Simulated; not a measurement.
B$_{12}$HN$_{12}$ (charge +1): geometry relaxation (part 1 of 2)

- system: B$_{12}$HN$_{12}$ (defect cell, 25 atoms in the cell, total charge +1)
- method: DFT, PBE, dispersion d4, plane waves, PAW, no spin polarisation

The structure derives from a Materials Project entry. Figures and captions count atoms from 1; the log counts them from 0 in places.

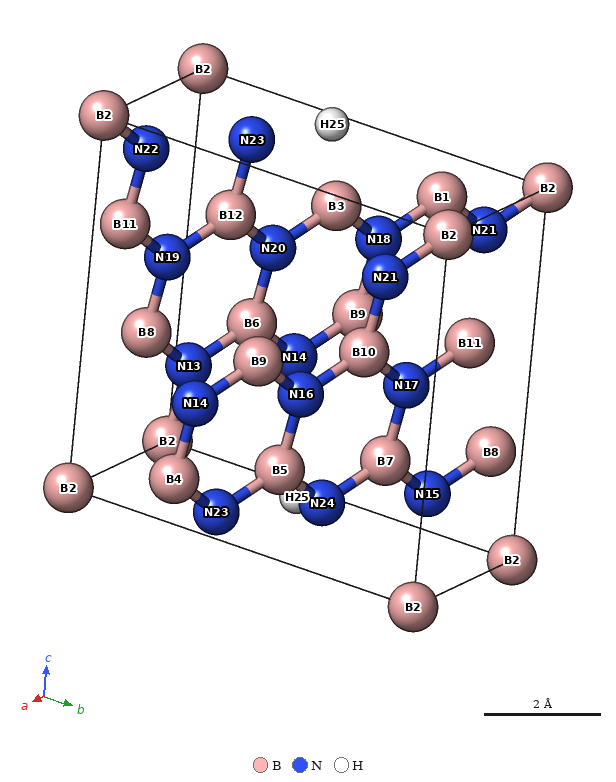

The input geometry (ball-and-stick view of the cell of the calculation, seen slightly off an axis; atoms are numbered from 1 in the order of the input).

**Input**
```yaml
crystal:
  lattice:
    - [-3.7615274009, -3.3394822066, -4.3376638254]
    - [3.7615274009, -3.3394822066, 4.3376638254]
    - [-3.7615274009, 3.3394822066, 4.3376638254]
  atoms:
    - { symbol: B, position: [0.1666666667, 0.7500534369, 0.9167201036] }
    - { symbol: B, position: [1.0, 5.34369e-05, 5.34369e-05] }
    - { symbol: B, position: [0.3333333333, 0.5000534369, 0.8333867702] }
    - { symbol: B, position: [0.8333333333, 0.2500534369, 0.0833867702] }
    - { symbol: B, position: [0.6666666667, 0.5000534369, 0.1667201036] }
    - { symbol: B, position: [0.1666666667, 0.2500534369, 0.4167201036] }
    - { symbol: B, position: [0.5, 0.7500534369, 0.2500534369] }
    - { symbol: B, position: [0.3333333333, 5.34369e-05, 0.3333867702] }
    - { symbol: B, position: [1.0, 0.5000534369, 0.5000534369] }
    - { symbol: B, position: [0.8333333333, 0.7500534369, 0.5833867702] }
    - { symbol: B, position: [0.6666666667, 5.34369e-05, 0.6667201036] }
    - { symbol: B, position: [0.5, 0.2500534369, 0.7500534369] }
    - { symbol: "N", position: [0.1666666667, 0.0832965581, 0.2499632248] }
    - { symbol: "N", position: [1.0, 0.3332965581, 0.3332965581] }
    - { symbol: "N", position: [0.3333333333, 0.8332965581, 0.1666298914] }
    - { symbol: "N", position: [0.8333333333, 0.5832965581, 0.4166298914] }
    - { symbol: "N", position: [0.6666666667, 0.8332965581, 0.4999632248] }
    - { symbol: "N", position: [0.1666666667, 0.5832965581, 0.7499632248] }
    - { symbol: "N", position: [0.5, 0.0832965581, 0.5832965581] }
    - { symbol: "N", position: [0.3333333333, 0.3332965581, 0.6666298914] }
    - { symbol: "N", position: [1.0, 0.8332965581, 0.8332965581] }
    - { symbol: "N", position: [0.8333333333, 0.0832965581, 0.9166298914] }
    - { symbol: "N", position: [0.6666666667, 0.3332965581, 0.9999632248] }
    - { symbol: "N", position: [0.5, 0.5832965581, 0.0832965581] }
    - { symbol: H, position: [0.1173382299, 0.4088042903, -0.0041818251] }
total_charge: 1
basis:
  ecutwfc: "40.4 Ry"
  xc_grid: 2
kpoints:
  mp_grid: { grid: [2, 2, 2], shift: [0.5, 0.5, 0.5] }
hamiltonian:
  xc: pbe
  dispersion: d4
scf:
  occupations: { method: gaussian, width: 0.02 }
output:
  forces: true
  eigenvalues: true
relax:
  adjacent_minimum: "off"
  f_tol: 0.02
  max_steps: 60
```

Launched with:
```bash
dft run input.yaml --threads 4 --pin off --max-ram 10240MiB --backend cpu --events-out ev --progress --plain --runs-dir out
```

**What the program printed**
```
Engine: dft, aarch64-unknown-linux-gnu
Pseudopotentials: kind: paw
Pseudopotential: B, paw, valence charge 3, recommended cutoff 420 eV (normal), B.paw
Pseudopotential: N, paw, valence charge 5, recommended cutoff 420 eV (normal), N.paw
Pseudopotential: H, paw, valence charge 1, recommended cutoff 420 eV (normal), H.paw
Functional definition: PBE
  parameter kappa = 0.804
  parameter beta = 0.06672455060314922
  exchange = pbe_x(kappa = kappa, mu = beta*pi^2/3)
  correlation = pbe_c(beta = beta)
Crystal: 25 atoms, lattice volume = 217.951 Å³
Basis set: ecut = 549.6700021689576 eV, 6379 PW (Γ), exchange–correlation on 108×108×108 points (8 copies of the dense FFT grid, shifted against one another)
Bands: 73, of which v1, the nominal top of the filled ones, is band 48 counted from 1 (47 counted from 0)
Symmetry: 1 space group operations
Space group: P1 (ITA 1), of the structure as read, at distance tolerance 6.0e-5 Å
k-points: 4 of 8 (time reversal used)
Non-local potential: B, projectors of the file, l = 0: 2, l = 1: 2, l = 2: 1
Non-local potential: N, projectors of the file, l = 0: 2, l = 1: 2, l = 2: 1
Non-local potential: H, projectors of the file, l = 0: 2, l = 1: 1
PAW form: soft (Blöchl's): semilocal exchange-correlation on the pseudo side does not see the compensation charge
PAW one-centre angular grid: B, 110 points (default); XC on 64 Gauss nodes
PAW one-centre angular grid: N, 110 points (default); XC on 64 Gauss nodes
PAW one-centre angular grid: H, 110 points (default); XC on 64 Gauss nodes
Initial density: superposition of atomic densities (neutral atoms scaled as one to the charged cell's electrons: chi_scale 0, normalization atom), corrected by the library's trained network
Initial wavefunctions: pseudopotential atomic-orbital guess
Functional: x = pbe(κ = 0.804, μ = 0.2195149727645171), c = pbe(β = 0.06672455060314922)
SCF iter   1: F=—  HF=-6532.105263 eV  |F-HF|=—  |Δ(HF+E_count)|=         —  Δρ=1.89e-2  dr2=1.09e0  ethr=1.77e-3  ⟨swp⟩=6.0  Hψ=1313  notcnv=0  defer=45
preconditioner: auto → Resta (q_TF=auto, 2.380 Å⁻¹)  ε∞=3.4  [insulator: Δε(μ)=2.030 eV  Ē_g=15.791 eV  σ=0.020 eV  W_gap=1.00  n_scr=58 (ndim 8)  ℏωp=24.6 eV  f_vac=0.005  D(μ)=0.00/eV (n_scr^D=0)  ε∞_Penn≈3.4]
SCF iter   2: F=—  HF=-6531.854872 eV  |F-HF|=—  |Δ(HF+E_count)|=   2.50e-1  Δρ=8.59e-3  dr2=2.52e-1  ethr=1.14e-3  ⟨swp⟩=2.0  Hψ=367  notcnv=0  defer=69
SCF iter   3: F=—  HF=-6531.780966 eV  |F-HF|=—  |Δ(HF+E_count)|=   7.39e-2  Δρ=1.68e-3  dr2=7.22e-3  ethr=2.62e-4  ⟨swp⟩=3.0  Hψ=380  notcnv=0  defer=69
SCF iter   4: F=—  HF=-6531.779620 eV  |F-HF|=—  |Δ(HF+E_count)|=   1.35e-3  Δρ=4.13e-4  dr2=4.59e-4  ethr=7.52e-6  ⟨swp⟩=2.0  Hψ=483  notcnv=0  defer=69
SCF iter   5: F=—  HF=-6531.779781 eV  |F-HF|=—  |Δ(HF+E_count)|=   1.61e-4  Δρ=8.90e-5  dr2=1.99e-5  ethr=4.78e-7  ⟨swp⟩=2.0  Hψ=418  notcnv=0  defer=69
SCF iter   6: F=-6531.779804 eV  HF=-6531.779803 eV  |F-HF|=7.41e-7  |Δ(HF+E_count)|=   2.21e-5  Δρ=1.81e-5  dr2=7.42e-7  ethr=1.04e-8  ⟨swp⟩=17.5  Hψ=1845  notcnv=0
SCF 1 converged in 6 iterations: F = -6531.779804 eV  dr2 = 7.42e-7
  greatest PAW one-centre occupation: 0.804 electrons in one spin orbital (limit 2), on the N atom at site 21 (counted from 0), in its partial waves of l = 0
relax step   1: F+E_penalty+E_count = -6531.77980363 eV  Δ(F+E_penalty+E_count) = +0.000e0 eV  max|allowed force component| = 1.881e0 eV/Å  Δτ_max = 0.0000 Å  (6 SCF iters, dr2 threshold 1.00e-5 eV, accepted)
Initial density: handed on by an earlier stage of this run
Initial wavefunctions: those handed on with the density
iter 1 solved again at ethr=3.92e-4 eV; its pass at ethr=3.10e-3 eV (dr2=3.76e-1 eV) is discarded
SCF iter   1: F=—  HF=-6532.671740 eV  |F-HF|=—  |Δ(HF+E_count)|=         —  Δρ=1.41e-2  dr2=3.69e-1  ethr=3.92e-4  ⟨swp⟩=1.0  Hψ=1070  notcnv=0  defer=69
preconditioner: auto → Resta (q_TF=auto, 2.380 Å⁻¹)  ε∞=3.5  [insulator: Δε(μ)=2.371 eV  Ē_g=15.695 eV  σ=0.020 eV  W_gap=1.00  n_scr=58 (ndim 8)  ℏωp=24.6 eV  f_vac=0.020  D(μ)=0.00/eV (n_scr^D=0)  ε∞_Penn≈3.5]
SCF iter   2: F=—  HF=-6532.579566 eV  |F-HF|=—  |Δ(HF+E_count)|=   9.22e-2  Δρ=6.32e-3  dr2=5.70e-2  ethr=3.84e-4  ⟨swp⟩=2.0  Hψ=374  notcnv=0  defer=69
SCF iter   3: F=—  HF=-6532.568027 eV  |F-HF|=—  |Δ(HF+E_count)|=   1.15e-2  Δρ=1.58e-3  dr2=4.40e-3  ethr=5.94e-5  ⟨swp⟩=3.0  Hψ=462  notcnv=0  defer=69
SCF iter   4: F=—  HF=-6532.567684 eV  |F-HF|=—  |Δ(HF+E_count)|=   3.43e-4  Δρ=5.56e-4  dr2=4.62e-4  ethr=4.59e-6  ⟨swp⟩=2.0  Hψ=490  notcnv=0  defer=69
SCF iter   5: F=—  HF=-6532.567818 eV  |F-HF|=—  |Δ(HF+E_count)|=   1.34e-4  Δρ=1.37e-4  dr2=4.45e-5  ethr=4.82e-7  ⟨swp⟩=2.0  Hψ=324  notcnv=0  defer=69
SCF iter   6: F=-6532.567830 eV  HF=-6532.567832 eV  |F-HF|=1.48e-6  |Δ(HF+E_count)|=   1.40e-5  Δρ=6.26e-5  dr2=8.95e-6  ethr=4.63e-8  ⟨swp⟩=16.0  Hψ=1747  notcnv=0
SCF 2 converged in 6 iterations: F = -6532.567830 eV  dr2 = 8.95e-6
  greatest PAW one-centre occupation: 0.798 electrons in one spin orbital (limit 2), on the N atom at site 21 (counted from 0), in its partial waves of l = 0
relax step   2: F+E_penalty+E_count = -6532.56783044 eV  Δ(F+E_penalty+E_count) = -7.880e-1 eV  max|allowed force component| = 2.608e0 eV/Å  Δτ_max = 0.1949 Å  (6 SCF iters, dr2 threshold 1.00e-4 eV, accepted)
SCF iter   1: F=—  HF=-6533.330688 eV  |F-HF|=—  |Δ(HF+E_count)|=         —  Δρ=9.79e-3  dr2=1.75e-1  ethr=2.75e-3  ⟨swp⟩=3.5  Hψ=696  notcnv=0  defer=64
preconditioner: auto → Resta (q_TF=auto, 2.380 Å⁻¹)  ε∞=3.4  [insulator: Δε(μ)=3.456 eV  Ē_g=15.747 eV  σ=0.020 eV  W_gap=1.00  n_scr=58 (ndim 8)  ℏωp=24.6 eV  f_vac=0.024  D(μ)=0.00/eV (n_scr^D=0)  ε∞_Penn≈3.4]
SCF iter   2: F=—  HF=-6533.287217 eV  |F-HF|=—  |Δ(HF+E_count)|=   4.35e-2  Δρ=4.49e-3  dr2=2.95e-2  ethr=1.82e-4  ⟨swp⟩=2.0  Hψ=448  notcnv=0  defer=72
SCF iter   3: F=—  HF=-6533.282110 eV  |F-HF|=—  |Δ(HF+E_count)|=   5.11e-3  Δρ=9.64e-4  dr2=1.65e-3  ethr=3.08e-5  ⟨swp⟩=3.0  Hψ=450  notcnv=0  defer=73
SCF iter   4: F=—  HF=-6533.282048 eV  |F-HF|=—  |Δ(HF+E_count)|=   6.17e-5  Δρ=3.75e-4  dr2=2.35e-4  ethr=1.72e-6  ⟨swp⟩=2.0  Hψ=392  notcnv=0  defer=73
SCF iter   5: F=-6533.282122 eV  HF=-6533.282118 eV  |F-HF|=4.37e-6  |Δ(HF+E_count)|=   6.97e-5  Δρ=9.90e-5  dr2=2.38e-5  ethr=1.04e-7  ⟨swp⟩=15.2  Hψ=1951  notcnv=0
SCF 3 converged in 5 iterations: F = -6533.282122 eV  dr2 = 2.38e-5
  greatest PAW one-centre occupation: 0.797 electrons in one spin orbital (limit 2), on the N atom at site 20 (counted from 0), in its partial waves of l = 0
relax step   3: F+E_penalty+E_count = -6533.28212246 eV  Δ(F+E_penalty+E_count) = -7.143e-1 eV  max|allowed force component| = 2.823e0 eV/Å  Δτ_max = 0.1948 Å  (5 SCF iters, dr2 threshold 1.00e-4 eV, accepted)
SCF iter   1: F=—  HF=-6534.162382 eV  |F-HF|=—  |Δ(HF+E_count)|=         —  Δρ=1.60e-2  dr2=4.34e-1  ethr=1.94e-3  ⟨swp⟩=3.0  Hψ=747  notcnv=0  defer=59
preconditioner: auto → Resta (q_TF=auto, 2.380 Å⁻¹)  ε∞=3.4  [insulator: Δε(μ)=3.886 eV  Ē_g=15.868 eV  σ=0.020 eV  W_gap=1.00  n_scr=58 (ndim 8)  ℏωp=24.6 eV  f_vac=0.025  D(μ)=0.00/eV (n_scr^D=0)  ε∞_Penn≈3.4]
SCF iter   2: F=—  HF=-6534.035974 eV  |F-HF|=—  |Δ(HF+E_count)|=   1.26e-1  Δρ=6.83e-3  dr2=6.98e-2  ethr=4.52e-4  ⟨swp⟩=2.0  Hψ=500  notcnv=0  defer=72
SCF iter   3: F=—  HF=-6534.015269 eV  |F-HF|=—  |Δ(HF+E_count)|=   2.07e-2  Δρ=1.18e-3  dr2=2.21e-3  ethr=7.27e-5  ⟨swp⟩=2.8  Hψ=443  notcnv=0  defer=72
SCF iter   4: F=—  HF=-6534.015091 eV  |F-HF|=—  |Δ(HF+E_count)|=   1.78e-4  Δρ=4.11e-4  dr2=3.28e-4  ethr=2.30e-6  ⟨swp⟩=2.0  Hψ=412  notcnv=0  defer=72
SCF iter   5: F=—  HF=-6534.015164 eV  |F-HF|=—  |Δ(HF+E_count)|=   7.28e-5  Δρ=1.71e-4  dr2=6.27e-5  ethr=1.04e-7  ⟨swp⟩=14.8  Hψ=2135  notcnv=0
SCF iter   6: F=-6534.015162 eV  HF=-6534.015159 eV  |F-HF|=2.88e-6  |Δ(HF+E_count)|=   4.83e-6  Δρ=4.09e-5  dr2=3.29e-6  ethr=6.53e-8  ⟨swp⟩=7.2  Hψ=1231  notcnv=0
SCF 4 converged in 6 iterations: F = -6534.015162 eV  dr2 = 3.29e-6
  greatest PAW one-centre occupation: 0.798 electrons in one spin orbital (limit 2), on the N atom at site 12 (counted from 0), in its partial waves of l = 0
relax step   4: F+E_penalty+E_count = -6534.01516163 eV  Δ(F+E_penalty+E_count) = -7.330e-1 eV  max|allowed force component| = 5.871e-1 eV/Å  Δτ_max = 0.1952 Å  (6 SCF iters, dr2 threshold 1.00e-4 eV, accepted)
iter 1 solved again at ethr=5.59e-4 eV; its pass at ethr=3.10e-3 eV (dr2=5.36e-1 eV) is discarded
SCF iter   1: F=—  HF=-6534.239048 eV  |F-HF|=—  |Δ(HF+E_count)|=         —  Δρ=1.68e-2  dr2=5.45e-1  ethr=5.59e-4  ⟨swp⟩=1.0  Hψ=1081  notcnv=0  defer=71
preconditioner: auto → Resta (q_TF=auto, 2.380 Å⁻¹)  ε∞=3.4  [insulator: Δε(μ)=3.942 eV  Ē_g=15.881 eV  σ=0.020 eV  W_gap=1.00  n_scr=58 (ndim 8)  ℏωp=24.6 eV  f_vac=0.013  D(μ)=0.00/eV (n_scr^D=0)  ε∞_Penn≈3.4]
SCF iter   2: F=—  HF=-6534.099087 eV  |F-HF|=—  |Δ(HF+E_count)|=   1.40e-1  Δρ=7.85e-3  dr2=1.00e-1  ethr=5.59e-4  ⟨swp⟩=2.2  Hψ=364  notcnv=0  defer=71
SCF iter   3: F=—  HF=-6534.076928 eV  |F-HF|=—  |Δ(HF+E_count)|=   2.22e-2  Δρ=1.40e-3  dr2=2.72e-3  ethr=1.04e-4  ⟨swp⟩=3.0  Hψ=417  notcnv=0  defer=72
SCF iter   4: F=—  HF=-6534.076824 eV  |F-HF|=—  |Δ(HF+E_count)|=   1.04e-4  Δρ=4.81e-4  dr2=3.15e-4  ethr=2.84e-6  ⟨swp⟩=2.0  Hψ=470  notcnv=0  defer=72
SCF iter   5: F=—  HF=-6534.076961 eV  |F-HF|=—  |Δ(HF+E_count)|=   1.37e-4  Δρ=1.21e-4  dr2=3.06e-5  ethr=3.28e-7  ⟨swp⟩=2.0  Hψ=346  notcnv=0  defer=72
SCF iter   6: F=-6534.076980 eV  HF=-6534.076981 eV  |F-HF|=1.60e-6  |Δ(HF+E_count)|=   2.04e-5  Δρ=5.25e-5  dr2=5.53e-6  ethr=2.24e-8  ⟨swp⟩=16.2  Hψ=1803  notcnv=0
SCF 5 converged in 6 iterations: F = -6534.076980 eV  dr2 = 5.53e-6
relax step   5: F+E_penalty+E_count = -6534.07697966 eV  Δ(F+E_penalty+E_count) = -6.182e-2 eV  max|allowed force component| = 4.406e-1 eV/Å  Δτ_max = 0.2000 Å  (6 SCF iters, dr2 threshold 2.15e-5 eV, accepted)
SCF iter   1: F=—  HF=-6534.128896 eV  |F-HF|=—  |Δ(HF+E_count)|=         —  Δρ=4.89e-3  dr2=3.71e-2  ethr=6.67e-4  ⟨swp⟩=3.0  Hψ=616  notcnv=0  defer=72
preconditioner: auto → Resta (q_TF=auto, 2.380 Å⁻¹)  ε∞=3.4  [insulator: Δε(μ)=3.891 eV  Ē_g=15.867 eV  σ=0.020 eV  W_gap=1.00  n_scr=58 (ndim 8)  ℏωp=24.6 eV  f_vac=0.012  D(μ)=0.00/eV (n_scr^D=0)  ε∞_Penn≈3.4]
SCF iter   2: F=—  HF=-6534.120179 eV  |F-HF|=—  |Δ(HF+E_count)|=   8.72e-3  Δρ=2.40e-3  dr2=8.21e-3  ethr=3.86e-5  ⟨swp⟩=3.0  Hψ=490  notcnv=0  defer=72
SCF iter   3: F=—  HF=-6534.118618 eV  |F-HF|=—  |Δ(HF+E_count)|=   1.56e-3  Δρ=3.11e-4  dr2=1.52e-4  ethr=8.55e-6  ⟨swp⟩=2.0  Hψ=392  notcnv=0  defer=72
SCF iter   4: F=—  HF=-6534.118645 eV  |F-HF|=—  |Δ(HF+E_count)|=   2.74e-5  Δρ=1.44e-4  dr2=4.50e-5  ethr=1.58e-7  ⟨swp⟩=2.0  Hψ=412  notcnv=0  defer=72
SCF iter   5: F=-6534.118644 eV  HF=-6534.118642 eV  |F-HF|=1.58e-6  |Δ(HF+E_count)|=   2.76e-6  Δρ=3.17e-5  dr2=2.87e-6  ethr=1.26e-8  ⟨swp⟩=13.8  Hψ=1900  notcnv=0
SCF 6 converged in 5 iterations: F = -6534.118644 eV  dr2 = 2.87e-6
relax step   6: F+E_penalty+E_count = -6534.11864407 eV  Δ(F+E_penalty+E_count) = -4.166e-2 eV  max|allowed force component| = 7.558e-2 eV/Å  Δτ_max = 0.0747 Å  (5 SCF iters, dr2 threshold 1.21e-5 eV, accepted)
SCF iter   1: F=—  HF=-6534.120340 eV  |F-HF|=—  |Δ(HF+E_count)|=         —  Δρ=1.33e-3  dr2=3.12e-3  ethr=1.75e-5  ⟨swp⟩=3.0  Hψ=616  notcnv=0  defer=72
preconditioner: auto → Resta (q_TF=auto, 2.380 Å⁻¹)  ε∞=3.4  [insulator: Δε(μ)=3.894 eV  Ē_g=15.860 eV  σ=0.020 eV  W_gap=1.00  n_scr=58 (ndim 8)  ℏωp=24.6 eV  f_vac=0.014  D(μ)=0.00/eV (n_scr^D=0)  ε∞_Penn≈3.4]
SCF iter   2: F=—  HF=-6534.119571 eV  |F-HF|=—  |Δ(HF+E_count)|=   7.69e-4  Δρ=6.30e-4  dr2=6.00e-4  ethr=3.25e-6  ⟨swp⟩=1.0  Hψ=336  notcnv=0  defer=72
SCF iter   3: F=—  HF=-6534.119452 eV  |F-HF|=—  |Δ(HF+E_count)|=   1.19e-4  Δρ=1.03e-4  dr2=1.53e-5  ethr=6.25e-7  ⟨swp⟩=2.0  Hψ=363  notcnv=0  defer=72
SCF iter   4: F=—  HF=-6534.119457 eV  |F-HF|=—  |Δ(HF+E_count)|=   5.49e-6  Δρ=3.54e-5  dr2=2.28e-6  ethr=1.59e-8  ⟨swp⟩=2.0  Hψ=412  notcnv=0  defer=72
SCF iter   5: F=—  HF=-6534.119458 eV  |F-HF|=—  |Δ(HF+E_count)|=   6.76e-7  Δρ=1.46e-5  dr2=4.00e-7  ethr=2.38e-9  ⟨swp⟩=2.0  Hψ=335  notcnv=0  defer=72
SCF iter   6: F=-6534.119458 eV  HF=-6534.119458 eV  |F-HF|=1.03e-8  |Δ(HF+E_count)|=   1.69e-7  Δρ=5.28e-6  dr2=5.44e-8  ethr=1.04e-10  ⟨swp⟩=12.5  Hψ=1486  notcnv=0
SCF 7 converged in 6 iterations: F = -6534.119458 eV  dr2 = 5.44e-8
  greatest PAW one-centre occupation: 0.798 electrons in one spin orbital (limit 2), on the N atom at site 18 (counted from 0), in its partial waves of l = 0
relax step   7: F+E_penalty+E_count = -6534.11945797 eV  Δ(F+E_penalty+E_count) = -8.139e-4 eV  max|allowed force component| = 2.756e-2 eV/Å  Δτ_max = 0.0119 Å  (6 SCF iters, accepted)
SCF iter   1: F=—  HF=-6534.119539 eV  |F-HF|=—  |Δ(HF+E_count)|=         —  Δρ=2.08e-4  dr2=7.27e-5  ethr=7.74e-7  ⟨swp⟩=2.0  Hψ=578  notcnv=0  defer=63
preconditioner: auto → Resta (q_TF=auto, 2.380 Å⁻¹)  ε∞=3.4  [insulator: Δε(μ)=3.895 eV  Ē_g=15.861 eV  σ=0.020 eV  W_gap=1.00  n_scr=58 (ndim 8)  ℏωp=24.6 eV  f_vac=0.013  D(μ)=0.00/eV (n_scr^D=0)  ε∞_Penn≈3.4]
SCF iter   2: F=—  HF=-6534.119520 eV  |F-HF|=—  |Δ(HF+E_count)|=   1.85e-5  Δρ=9.76e-5  dr2=1.37e-5  ethr=7.57e-8  ⟨swp⟩=2.2  Hψ=474  notcnv=0  defer=63
SCF iter   3: F=—  HF=-6534.119518 eV  |F-HF|=—  |Δ(HF+E_count)|=   2.25e-6  Δρ=1.90e-5  dr2=5.65e-7  ethr=1.42e-8  ⟨swp⟩=2.0  Hψ=362  notcnv=0  defer=63
SCF iter   4: F=-6534.119518 eV  HF=-6534.119518 eV  |F-HF|=1.10e-8  |Δ(HF+E_count)|=   3.83e-8  Δρ=6.40e-6  dr2=9.93e-8  ethr=1.04e-10  ⟨swp⟩=10.8  Hψ=1450  notcnv=0
SCF 8 converged in 4 iterations: F = -6534.119518 eV  dr2 = 9.93e-8
relax step   8: F+E_penalty+E_count = -6534.11951830 eV  Δ(F+E_penalty+E_count) = -6.033e-5 eV  max|allowed force component| = 5.212e-3 eV/Å  Δτ_max = 0.0016 Å  (4 SCF iters, accepted)
```

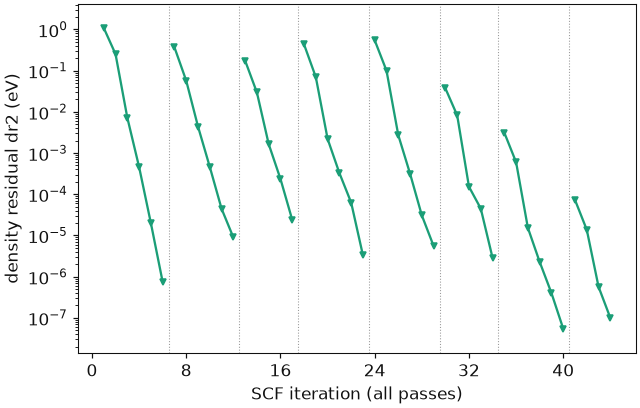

Convergence of the self-consistent field: density residual dr2 against the SCF iteration. The dotted lines part the SCF passes of the relaxation: geometry steps, rejected trials and re-solves on a re-selected basis. The 8 passes take 4 to 6 iterations each, 44 in all.

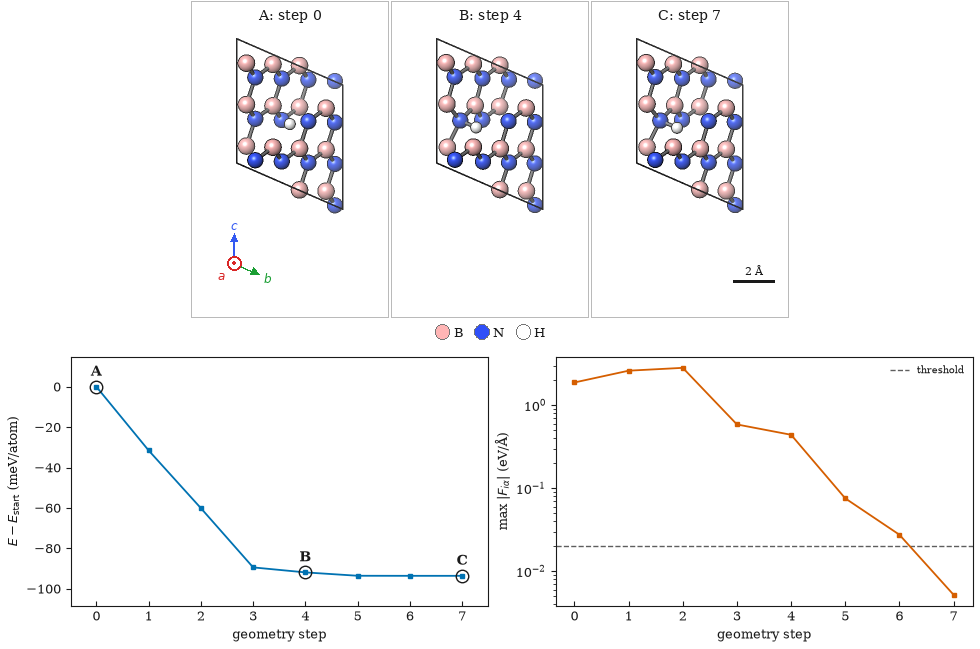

Frames of the relaxation (ball-and-stick view of the cell of the calculation (origin shifted), along the a axis) above the curves, on which the letters mark them (the first geometry is step 0 here and step 1 in the log).

Time and hardware: the run behind this (25 atoms in its input) took 40 s of wall time on 4 threads of Arm Neoverse V1, with a peak memory of 0.76 GiB. The host was shared with other jobs. The program was a development build.
